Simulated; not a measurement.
# Phonon branches of Li

Lithium (Li), cubic, space group Im3̄m (No. 229); a = 3.434 Å. The plot shows phonons computed with PBE by linear response on a 6 × 6 × 6 mesh of wavevectors (a plane-wave cutoff of 420 eV and 24 × 24 × 24 k-points), at the computed lattice constants. The density of states is smoothed a little.

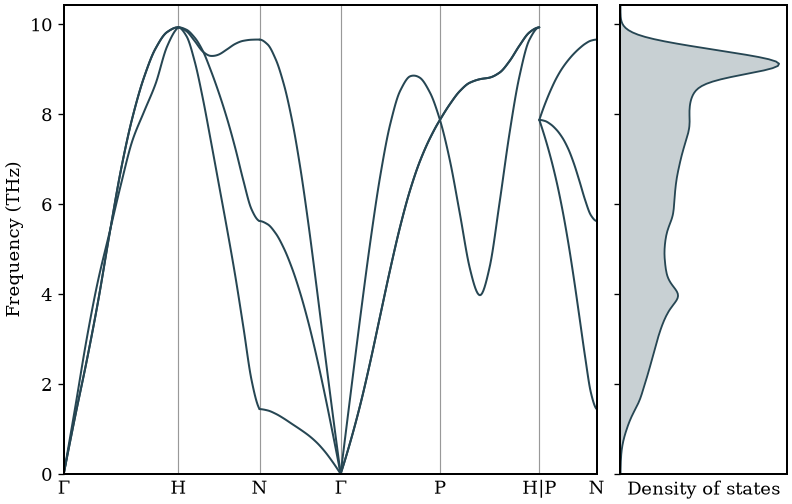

**Which of the acoustic branches coincide along a line from Γ?** Along Γ–P, for example, the two lowest branches coincide: they are the transverse acoustic pair, which reaches 7.87 THz at P.

**What is the highest frequency on the path, in THz and in meV?** 9.93 THz, which is 41.1 meV.

**How many atoms does the primitive cell hold, judging by the number of branches?** One: there are 3 branches, three for each atom.

**What do the slopes of the acoustic branches at Γ tell?** The slopes of the acoustic branches next to Γ give speeds of sound towards H of 4.4 km/s for the two transverse waves and 5.1 km/s for the longitudinal one.

The run (DFPT phonons and electron-phonon coupling, PBE, Li, 1 atom, k-mesh 24×24×24, cutoff 420 eV, q-mesh 6×6×6, dense mesh 40×40×40) took 11 min on 4 threads of Arm Neoverse V2, shared host.
